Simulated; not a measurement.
**Ga2O3 (C2/m): refractive index against wavelength**

The refractive index of Ga2O3 (C2/m) along x below the direct gap (2.46 eV on the mesh) is read from one computed spectrum, n = √(Re ε). x, y and z are the Cartesian axes of the input cell.

It takes space group C2/m (No. 12, monoclinic). The conventional cell has a = 12.214 Å, b = 3.037 Å, c = 5.798 Å, α = 90.00°, β = 103.83°, γ = 90.00°. Ga on site i has 6 O at 1.94 to 2.07 Å as nearest neighbours. Ga on site i has 4 O at 1.83 to 1.86 Å as nearest neighbours. O on site i is surrounded by 3 Ga at 1.83 to 1.94 Å. O on site i has 4 Ga at 1.86 to 2.07 Å as nearest neighbours. Around O on site i lie 3 Ga at 1.83 to 1.94 Å.

Method: PBE, independent particles, k-mesh 8×8×6 with interpolation inside its cells, Gaussian parameter 0.1 eV.

Launch of the response step: `dft run input.yaml --threads 4 --pin off --max-ram 8192MiB --backend cpu --events-out ev --progress --plain --runs-dir out`. The run took 2.9 min, on 4 threads of Arm Neoverse V1 (shared host).

```tsv
wavelength (nm)	photon energy E (eV)	n
3000	0.413	2.0240
2000	0.620	2.0271
1550	0.800	2.0308
1310	0.946	2.0347
1064	1.165	2.0420
850	1.459	?
```

In the single-oscillator model n² − 1 = E₀E_d/(E₀² − E²), so 1/(n² − 1) = E₀/E_d − E²/(E₀E_d) is linear in E².

Working, on the rows shown:

| x = E² (eV²) | y = 1/(n² − 1) |
| --- | --- |
| 0.170801 | 0.322937 |
| 0.384302 | 0.321633 |
| 0.639837 | 0.320087 |
| 0.895757 | 0.318471 |
| 1.35784 | 0.315481 |

Means: x̄ = 0.68971, ȳ = 0.31972. Σ(x − x̄)(y − ȳ) = -0.005362, Σ(x − x̄)² = 0.8539. Slope = -0.005362 / 0.8539 = -0.006279; intercept = ȳ − slope · x̄ = 0.32405. Turned back into n, the line misses the rows shown by at most 0.00013.

Problem. What does the fit predict for the withheld row, and how well does it do?

Solution. At x = 2.1276 the line gives y = 0.31069, that is 2.0539. The run gave 2.0550, so the extrapolation is off by 0.0011, 3 % of the range in the table.

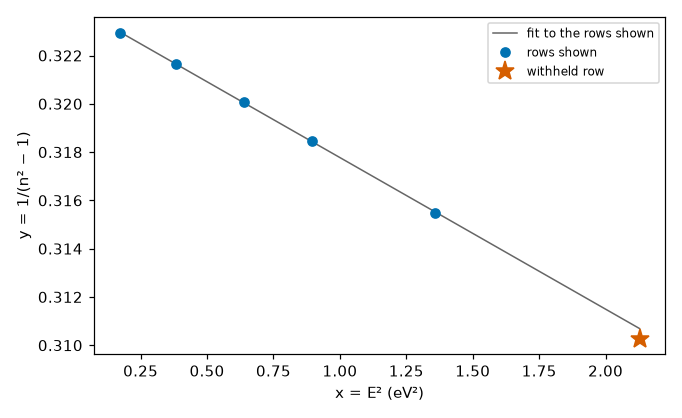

Refitted with all rows, the slope is -0.006477 and the intercept 0.32417. These give E₀ = √(intercept/−slope) = 7.07 eV and E_d = E₀/intercept = 21.8 eV; E₀ is 2.9 times the direct gap. The electronic limit at long wavelengths, without lattice vibrations, is n = √(1 + 1/intercept) = 2.021. Excitons are left out and so are local fields; PBE gaps are as a rule too small. Spin-orbit coupling is left out.

[Logs are printed without paths, hosts, clocks, repeated set-up lines and the standing remarks that a program may print on its own settings, such as how far it seeks lower states.]
